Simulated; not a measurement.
W12Cl: single-point calculation

- system: W12Cl (slab, 13 atoms in the cell)
- method: DFT, PBE, plane waves, PAW, PAW set soft_1, Ueff = 3 eV on W d, no spin polarisation

The structure derives from an entry of the Crystallography Open Database. Figures and captions count atoms from 1; the log counts them from 0 in places.

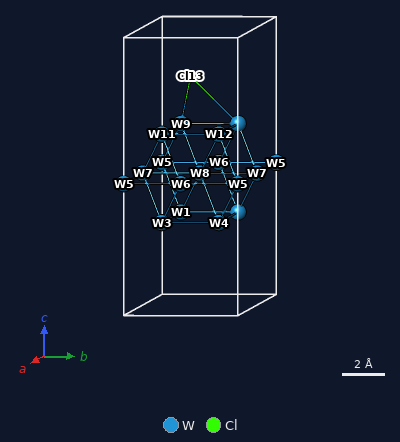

Figure 1. The structure as given in the input (ball-and-stick view of the cell of the calculation, with the vacuum cut short, seen slightly off an axis; atoms are numbered from 1 in the order of the input).

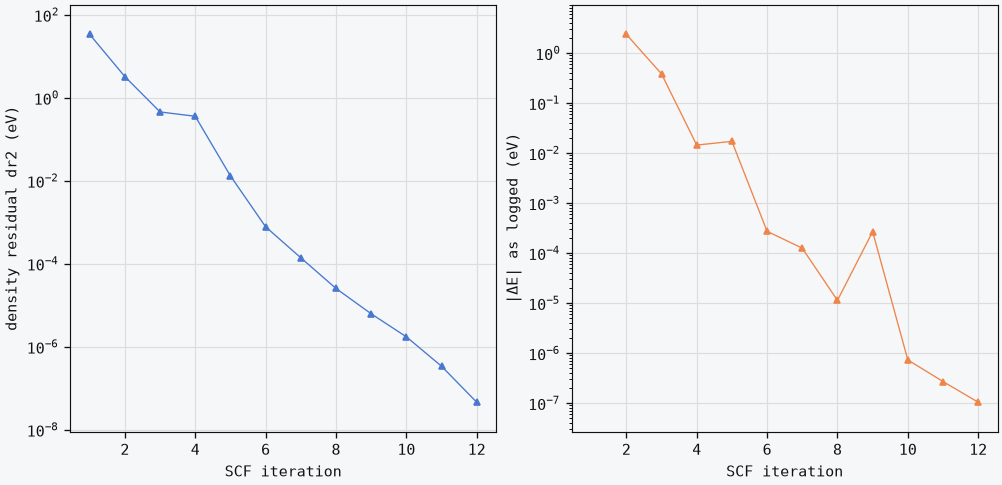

Figure 2. Convergence of the self-consistent field: density residual dr2 and size of the energy change against the SCF iteration. The residual falls at every step.

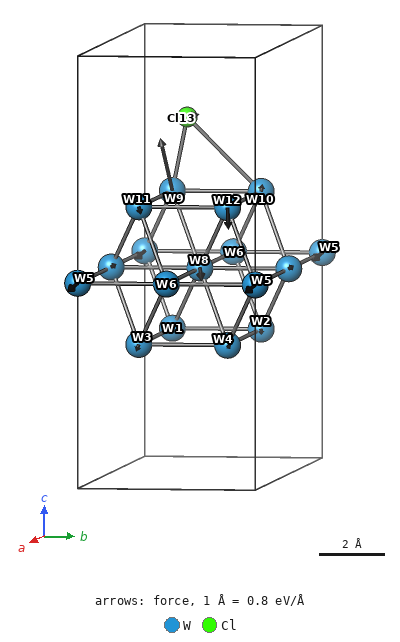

Figure 3. Forces on the atoms as black arrows (ball-and-stick view of the cell of the calculation, with the vacuum cut short, seen slightly off an axis; atoms are numbered from 1 in the order of the input); the smallest are left out. The largest act on W9 (1.39 eV/Å); W12 (0.56 eV/Å); W5 (0.42 eV/Å). The geometry is not a stationary point of this energy.

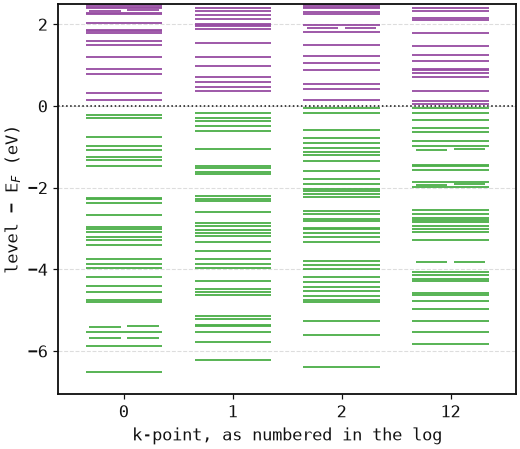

Figure 4. Kohn–Sham levels near the Fermi level (dotted) at the few k-points that the log prints; levels within 0.02 eV of each other stand side by side. The system is metallic on the full mesh.

The input that produced these results follows, with the program's output.

**The input**
```yaml
crystal:
  lattice:
    - [5.5143287209, 0.0, 0.0]
    - [-1.8381095736, 5.1989589763, 0.0]
    - [0.0, 0.0, 19.8562160851]
  atoms:
    - { symbol: W, position: [0.25, 0.25, 0.2014482509] }
    - { symbol: W, position: [0.25, 0.75, 0.2014482509] }
    - { symbol: W, position: [0.75, 0.25, 0.2014482509] }
    - { symbol: W, position: [0.75, 0.75, 0.2014482509] }
    - { symbol: W, position: [0.0, 0.0, 0.3111437105] }
    - { symbol: W, position: [0.0, 0.5, 0.3111437105] }
    - { symbol: W, position: [0.5, 0.0, 0.3111437105] }
    - { symbol: W, position: [0.5, 0.5, 0.3111437105] }
    - { symbol: W, position: [0.25, 0.25, 0.4208362786] }
    - { symbol: W, position: [0.25, 0.75, 0.4208362786] }
    - { symbol: W, position: [0.75, 0.25, 0.4208362786] }
    - { symbol: W, position: [0.75, 0.75, 0.4208362786] }
    - { symbol: Cl, position: [0.25, 0.3333333333, 0.53827591] }
kpoints:
  mp_grid: { grid: [5, 5, 1] }
hamiltonian:
  xc: pbe
  pseudopotentials: { kind: paw, paw: { folder: soft_1 } }
  hubbard: { sites: [{ species: W, l: d, u_eff: 3.0 }], double_counting: fll }
scf:
  occupations: { method: gaussian, width: 0.1 }
output:
  forces: true
  eigenvalues: true
efield:
  axis: 3
  dipole_correction: true
  ramp_width: 0.04
```

Run as:
```bash
dft run input.yaml --threads 4 --pin off --max-ram 12288MiB --backend cpu --events-out ev --progress --plain --runs-dir out
```

**What the program printed**
```
W: projections on atomic orbitals take those of the free atom [Kr 4d10 4f14] 5s2 5p6 5d4 6s2, of charge +0.00 (hamiltonian.pseudopotentials.projection_atoms); the dataset's partial waves leave at most 6.5e-5 of an orbital's norm unspanned inside its sphere
Cl: projections on atomic orbitals take those of the free atom [Ne] 3s2 3p5, of charge +0.00 (hamiltonian.pseudopotentials.projection_atoms); the dataset's partial waves leave at most 1.3e-7 of an orbital's norm unspanned inside its sphere
Engine: dft, x86_64-unknown-linux-gnu
Pseudopotentials: kind: paw
Pseudopotential: W, paw, valence charge 14, recommended cutoff 420 eV (normal), [file]
Pseudopotential: Cl, paw, valence charge 7, recommended cutoff 420 eV (normal), [file]
Functional definition: PBE
  parameter kappa = 0.804
  parameter beta = 0.06672455060314922
  exchange = pbe_x(kappa = kappa, mu = beta*pi^2/3)
  correlation = pbe_c(beta = beta)
Crystal: 13 atoms, lattice volume = 569.253 Å³
Basis set: ecut = 420 eV, 11115 PW (Γ), exchange–correlation on 80×80×270 points (8 copies of the dense FFT grid, shifted against one another)
Bands: 105, of which v1, the nominal top of the filled ones, is band 88 counted from 1 (87 counted from 0)
Symmetry: 1 space group operations
Space group: P1 (ITA 1), of the structure as read, at distance tolerance 8.3e-5 Å
k-points: 13 of 25 (time reversal used)
Non-local potential: W, projectors of the file, l = 0: 3, l = 1: 2, l = 2: 2, l = 3: 1
Non-local potential: Cl, projectors of the file, l = 0: 2, l = 1: 2, l = 2: 1
PAW form: soft (Blöchl's): semilocal exchange-correlation on the pseudo side does not see the compensation charge
PAW one-centre angular grid: W, 590 points (default); XC on 64 Gauss nodes
PAW one-centre angular grid: Cl, 110 points (default); XC on 64 Gauss nodes
Initial density: superposition of atomic densities (neutral atoms: chi_scale 0, normalization atom)
Initial wavefunctions: pseudopotential atomic-orbital guess
Functional: x = pbe(κ = 0.804, μ = 0.2195149727645171), c = pbe(β = 0.06672455060314922)
SCF iter   1: F=—  HF=-125659.448889 eV  |F-HF|=—  |Δ(HF+E_count)|=         —  Δρ=4.20e-2  dr2=3.34e1  ethr=3.10e-3  p=0.000 e·Å  D=6.70e-9 V/Å  ΔV_dip=-0.00 eV  dr2_dipole=5.27e-2  V_vac-E_F(+/−)=6.72/6.72 eV  ⟨swp⟩=9.5  Hψ=6871  notcnv=0
efield: sawtooth ramp at fractional position 0.8499 (placed from the atoms, in the widest stretch of the axis that holds none; the zero of the levels goes with the place), width 0.0400; the density the first Hamiltonian is built on has a dipole p = 0.000 e·Å; the dipole correction subtracts the counter field D = 6.70e-9 V/Å, which shifts the + side's vacuum level by -0.00 eV against the − side's; the planar-averaged density in the ramp window peaks in size at 1.7e-7 e/Å³
preconditioner: auto → LDOS  [metal: Δε(μ)=0.068 eV  Ē_g=5.118 eV  σ=0.100 eV  W_gap=0.37  n_scr=94 (ndim 8)  ℏωp=13.8 eV  f_vac=0.532  D(μ)=11.25/eV (n_scr^D=64)  β→1.0]
SCF iter   2: F=—  HF=-125657.103818 eV  |F-HF|=—  |Δ(HF+E_count)|=    2.35e0  Δρ=1.61e-2  dr2=3.21e0  ethr=3.10e-3  p=-0.055 e·Å  D=-1.74e-2 V/Å  ΔV_dip=0.35 eV  dr2_dipole=4.67e-3  V_vac-E_F(+/−)=5.76/5.41 eV  ⟨swp⟩=3.9  Hψ=3243  notcnv=0  defer=114
SCF iter   3: F=—  HF=-125656.723274 eV  |F-HF|=—  |Δ(HF+E_count)|=   3.81e-1  Δρ=6.54e-3  dr2=4.52e-1  ethr=1.83e-3  p=-0.078 e·Å  D=-2.49e-2 V/Å  ΔV_dip=0.50 eV  dr2_dipole=1.91e-3  V_vac-E_F(+/−)=5.41/4.91 eV  ⟨swp⟩=2.1  Hψ=1822  notcnv=0  defer=117
SCF iter   4: F=—  HF=-125656.708832 eV  |F-HF|=—  |Δ(HF+E_count)|=   1.44e-2  Δρ=3.56e-3  dr2=3.55e-1  ethr=2.58e-4  p=-0.073 e·Å  D=-2.31e-2 V/Å  ΔV_dip=0.46 eV  dr2_dipole=1.52e-2  V_vac-E_F(+/−)=5.26/4.80 eV  ⟨swp⟩=2.5  Hψ=1994  notcnv=0  defer=113
SCF iter   5: F=—  HF=-125656.691749 eV  |F-HF|=—  |Δ(HF+E_count)|=   1.71e-2  Δρ=1.11e-3  dr2=1.30e-2  ethr=2.03e-4  p=-0.074 e·Å  D=-2.34e-2 V/Å  ΔV_dip=0.47 eV  dr2_dipole=1.85e-4  V_vac-E_F(+/−)=5.24/4.78 eV  ⟨swp⟩=2.1  Hψ=1551  notcnv=0  defer=112
SCF iter   6: F=—  HF=-125656.692022 eV  |F-HF|=—  |Δ(HF+E_count)|=   2.72e-4  Δρ=3.58e-4  dr2=7.71e-4  ethr=7.41e-6  p=-0.072 e·Å  D=-2.28e-2 V/Å  ΔV_dip=0.45 eV  dr2_dipole=5.46e-5  V_vac-E_F(+/−)=5.24/4.79 eV  ⟨swp⟩=2.8  Hψ=2187  notcnv=0  defer=111
SCF iter   7: F=—  HF=-125656.692147 eV  |F-HF|=—  |Δ(HF+E_count)|=   1.25e-4  Δρ=1.39e-4  dr2=1.38e-4  ethr=4.41e-7  p=-0.072 e·Å  D=-2.29e-2 V/Å  ΔV_dip=0.46 eV  dr2_dipole=3.59e-6  V_vac-E_F(+/−)=5.25/4.79 eV  ⟨swp⟩=2.5  Hψ=2063  notcnv=0  defer=111
SCF iter   8: F=—  HF=-125656.692158 eV  |F-HF|=—  |Δ(HF+E_count)|=   1.13e-5  Δρ=5.85e-5  dr2=2.52e-5  ethr=7.89e-8  p=-0.072 e·Å  D=-2.28e-2 V/Å  ΔV_dip=0.45 eV  dr2_dipole=2.41e-6  V_vac-E_F(+/−)=5.25/4.79 eV  ⟨swp⟩=2.5  Hψ=1910  notcnv=0  defer=111
SCF iter   9: F=—  HF=-125656.692426 eV  |F-HF|=—  |Δ(HF+E_count)|=   2.68e-4  Δρ=2.95e-5  dr2=6.17e-6  ethr=1.44e-8  p=-0.072 e·Å  D=-2.28e-2 V/Å  ΔV_dip=0.45 eV  dr2_dipole=1.37e-7  V_vac-E_F(+/−)=5.25/4.79 eV  ⟨swp⟩=2.2  Hψ=1955  notcnv=0  defer=111
SCF iter  10: F=—  HF=-125656.692427 eV  |F-HF|=—  |Δ(HF+E_count)|=   7.29e-7  Δρ=1.44e-5  dr2=1.72e-6  ethr=3.53e-9  p=-0.072 e·Å  D=-2.28e-2 V/Å  ΔV_dip=0.45 eV  dr2_dipole=6.39e-9  V_vac-E_F(+/−)=5.25/4.79 eV  ⟨swp⟩=2.1  Hψ=1775  notcnv=0  defer=111
SCF iter  11: F=—  HF=-125656.692427 eV  |F-HF|=—  |Δ(HF+E_count)|=   2.70e-7  Δρ=6.39e-6  dr2=3.36e-7  ethr=9.81e-10  p=-0.072 e·Å  D=-2.28e-2 V/Å  ΔV_dip=0.45 eV  dr2_dipole=2.96e-9  V_vac-E_F(+/−)=5.25/4.79 eV  ⟨swp⟩=2.5  Hψ=2081  notcnv=0  defer=111
SCF iter  12: F=-125656.692427 eV  HF=-125656.692427 eV  |F-HF|=5.89e-9  |Δ(HF+E_count)|=   1.04e-7  Δρ=2.57e-6  dr2=4.55e-8  ethr=5.71e-11  p=-0.072 e·Å  D=-2.28e-2 V/Å  ΔV_dip=0.45 eV  dr2_dipole=1.92e-9  V_vac-E_F(+/−)=5.25/4.79 eV  ⟨swp⟩=17.0  Hψ=7036  notcnv=0
SCF 1 converged in 12 iterations: F = -125656.692427 eV  dr2 = 4.55e-8
  greatest PAW one-centre occupation: 0.999 electrons in one spin orbital (limit 2), on the W atom at site 6 (counted from 0), in its partial waves of l = 0
SCF converged after 12 iterations
Free energy (F): -125656.692427 eV
Harris-Foulkes:  -125656.692427 eV  (|F-HF|=5.89e-9)
Internal energy: -125656.645770 eV  (E = F + TS)
E sigma→0 (E₀):  -125656.669099 eV
Entropy (-TS):   -0.046657 eV (-3.589 meV/atom)
Fermi energy:    4.577401 eV
Dipole field:    D = -0.022855 V/Å  (p = -0.071901 e·Å, saw-weighted, corrected)
Work function:   Φ+ = 5.2460 eV   Φ− = 4.7921 eV
Levels:          The Fermi level and band energies are counted from a zero that moves with the ramp; work functions are not
--- Per-component energies (eV) ---
  E_band       = -3970.434353
  E_kinetic    = 5193.729762
  E_local      = -144185.225834  (includes V_loc(G=0)·N_el)
  E_nonlocal   = -268.864374
  E_hartree    = 70060.611308
  E_xc         = -3304.747523
  E_vxc        = -2872.165097  (∫ρ·V_xc dr)
  E_hubbard    = 43.194492  (on-site DFT+U / exact-exchange correction)
  E_vhub       = -2.826075  (the Hubbard potential's part of the band-sum identity)
  E_paw        = -103592.881245  (= ΣΔE_a)
  E_vpaw       = -1952.383634  (= ΣTr[D̂ρ^β])
  E_aug_tail   = 0.001887  (compensation charges beyond the density's cutoff)
  E_efield     = 0.000822  (sawtooth field / dipole correction)
  E_vefield    = -3.940238  (∫n·V_field dr)
  E_ewald      = 50397.534934
  E_smearing   = -0.046657  (= −TS)
  E_closure    = -0.000000  (closes the sum)
  Σ components = -125656.692427   (vs F -125656.692427, Δ=0.00e0)
--- Forces (eV/Å), atoms counted from 1 ---
  atom   1  W     -0.01486628     0.00393906    -0.00023286
  atom   2  W      0.00117245     0.00440570    -0.15029881
  atom   3  W      0.06326738    -0.04550104    -0.17603297
  atom   4  W     -0.02670519     0.06268768    -0.09467399
  atom   5  W     -0.09218318    -0.32097172    -0.26215343
  atom   6  W      0.01399543    -0.02714628     0.08416990
  atom   7  W     -0.11911022     0.09179100     0.06323987
  atom   8  W      0.20634795     0.12839046    -0.29398222
  atom   9  W      0.20943199    -0.24167639     1.35393320
  atom  10  W     -0.07641098    -0.00000103     0.17748587
  atom  11  W     -0.02675898     0.04402615    -0.20443250
  atom  12  W      0.06275111     0.04754128    -0.55275001
  atom  13  Cl    -0.20095053     0.25256844     0.05577376
  max |Σ_I F_I| component: 5.33e-5 eV/Å
--- Band table (eV; the first three rows and the last of 13) ---
  k-point 0: bands = ["-69.4067", "-69.3343", "-69.3087", "-69.3002", "-69.2816", "-69.2478", "-69.2418", "-69.2301", "-69.2161", "-69.2008", "-69.1555", "-69.1428", "-34.2649", "-34.2550", "-34.2370", "-34.1713", "-34.0610", "-34.0434", "-33.9251", "-33.8450", "-33.8304", "-33.8268", "-33.8061", "-33.7982", "-33.7178", "-33.6130", "-33.5969", "-33.5357", "-33.5104", "-33.5044", "-33.4330", "-33.3794", "-33.3600", "-33.3450", "-33.3085", "-33.1525", "-33.1204", "-33.1195", "-33.1127", "-33.0993", "-33.0203", "-32.9982", "-32.9624", "-32.9138", "-32.9062", "-32.8810", "-32.8752", "-32.8386", "-10.8368", "-4.0632", "-1.9457", "-1.2978", "-1.1091", "-1.1065", "-0.9605", "-0.8243", "-0.8146", "-0.2162", "-0.1741", "0.0326", "0.1783", "0.3830", "0.6200", "0.7131", "0.8352", "1.1746", "1.2825", "1.3665", "1.4919", "1.5647", "1.6105", "1.9047", "2.2076", "2.3057", "2.3332", "3.1056", "3.2491", "3.3146", "3.5075", "3.5990", "3.8163", "4.2872", "4.3639", "4.7217", "4.8940", "5.3516", "5.4912", "5.7672", "6.0663", "6.1680", "6.3595", "6.4042", "6.4326", "6.5993", "6.8170", "6.8455", "6.8969", "6.9153", "6.9789", "7.0036", "7.0391", "7.2904", "7.2974", "7.4063", "7.5798"]
  k-point 1: bands = ["-69.3990", "-69.3376", "-69.3105", "-69.2986", "-69.2822", "-69.2455", "-69.2418", "-69.2279", "-69.2156", "-69.1988", "-69.1588", "-69.1477", "-34.2321", "-34.1908", "-34.1884", "-34.1440", "-34.0316", "-34.0097", "-33.8975", "-33.8500", "-33.8267", "-33.8141", "-33.7670", "-33.7436", "-33.7356", "-33.6383", "-33.6160", "-33.5434", "-33.5137", "-33.4967", "-33.4404", "-33.3634", "-33.3564", "-33.3070", "-33.3002", "-33.2173", "-33.1643", "-33.1608", "-33.1210", "-33.1182", "-33.0594", "-33.0013", "-32.9848", "-32.9692", "-32.9410", "-32.9216", "-32.8865", "-32.8715", "-10.8347", "-3.7283", "-1.6478", "-1.2115", "-0.9569", "-0.8224", "-0.7872", "-0.6429", "-0.5572", "-0.0450", "0.0329", "0.0899", "0.2895", "0.6065", "0.7176", "0.8359", "1.0345", "1.2496", "1.3943", "1.4550", "1.5307", "1.6245", "1.7103", "1.9689", "2.2576", "2.2959", "2.3753", "2.9000", "2.9665", "3.0629", "3.1011", "3.5262", "3.9546", "4.0744", "4.2116", "4.2780", "4.4084", "4.9317", "5.0296", "5.1660", "5.2786", "5.5632", "5.7823", "6.1099", "6.4706", "6.5342", "6.5612", "6.5894", "6.6975", "6.7927", "6.8990", "6.9735", "7.1927", "7.2885", "7.3199", "7.3579", "7.4136"]
  k-point 2: bands = ["-69.3796", "-69.3526", "-69.3114", "-69.2956", "-69.2814", "-69.2483", "-69.2351", "-69.2226", "-69.2208", "-69.1874", "-69.1676", "-69.1578", "-34.1619", "-34.1153", "-34.0746", "-34.0175", "-33.9988", "-33.9722", "-33.9151", "-33.8762", "-33.8377", "-33.8214", "-33.7337", "-33.6718", "-33.6472", "-33.6071", "-33.5864", "-33.5429", "-33.4661", "-33.4465", "-33.4301", "-33.4123", "-33.3886", "-33.3683", "-33.2959", "-33.2747", "-33.2630", "-33.2016", "-33.1759", "-33.1476", "-33.1304", "-33.1117", "-33.0825", "-33.0568", "-32.9725", "-32.9188", "-32.8983", "-32.8897", "-10.8313", "-2.8493", "-1.8174", "-1.0255", "-0.6938", "-0.2246", "-0.1705", "-0.0771", "0.0441", "0.1383", "0.2628", "0.3894", "0.5887", "0.6870", "0.7723", "1.2454", "1.3629", "1.4636", "1.5628", "1.5901", "1.7592", "1.8157", "1.9245", "1.9918", "2.3503", "2.4178", "2.4908", "2.5399", "2.6559", "2.7863", "2.9739", "3.2390", "3.3661", "3.4374", "3.5461", "3.6569", "3.8013", "3.9935", "4.4118", "4.5159", "4.7220", "4.9988", "5.1202", "5.4503", "5.6268", "5.8082", "6.0777", "6.3943", "6.4741", "6.4939", "6.5566", "6.8200", "6.8819", "6.9704", "6.9951", "7.0592", "7.1216"]
  k-point 12: bands = ["-69.3786", "-69.3423", "-69.3118", "-69.2965", "-69.2828", "-69.2390", "-69.2319", "-69.2263", "-69.2194", "-69.1891", "-69.1724", "-69.1586", "-34.1460", "-34.0915", "-34.0583", "-34.0382", "-33.9588", "-33.9406", "-33.9224", "-33.8056", "-33.7661", "-33.7508", "-33.6994", "-33.6204", "-33.6139", "-33.6014", "-33.5850", "-33.5629", "-33.5115", "-33.4788", "-33.4557", "-33.4447", "-33.3487", "-33.3288", "-33.2990", "-33.2719", "-33.2546", "-33.2267", "-33.2188", "-33.1904", "-33.1501", "-33.1154", "-33.0819", "-33.0648", "-33.0616", "-32.9988", "-32.9563", "-32.9409", "-10.8303", "-2.8922", "-1.2551", "-0.9652", "-0.6919", "-0.4034", "-0.1891", "-0.0629", "0.0084", "0.2848", "0.3498", "0.4411", "0.5214", "0.7525", "0.7656", "1.2844", "1.4776", "1.5532", "1.6371", "1.7296", "1.7944", "1.8210", "1.9339", "2.0176", "2.5873", "2.6485", "2.6679", "2.7069", "3.0109", "3.1066", "3.1394", "3.5047", "3.5142", "3.5978", "3.7256", "3.9477", "4.0436", "4.2254", "4.3991", "4.5295", "4.6121", "4.6865", "4.9307", "5.2857", "5.3730", "5.4458", "5.4769", "5.6770", "5.8201", "6.0549", "6.3574", "6.6715", "6.7259", "6.8917", "6.9641", "7.1225", "7.3120"]
Occupation matrices written to [file]
```

**Key numbers**

- outcome: converged
- electrons treated: 175
- free energy: −125656.6924 eV
- Fermi energy: 4.577 eV
- gap on the k-point mesh: none (metallic)
- largest force (length of the vector): 1.391 eV/Å
- hardware: 4 threads of AMD EPYC 7571, 32 GiB of memory available, shared host
- wall time: 58 s (CPU time 3.7 min)
- peak memory: 2.1 GiB

**Notes**

Settings noted for this run: hamiltonian.hubbard set to {"sites": [{"species": "W", "l": "d", "u_eff": 3.0}], "double_counting": "fll"}; basis.ecutwfc removed. Spin–orbit coupling is left out, which matters for W. The cell holds an odd number of electrons but the run has no spin polarisation.
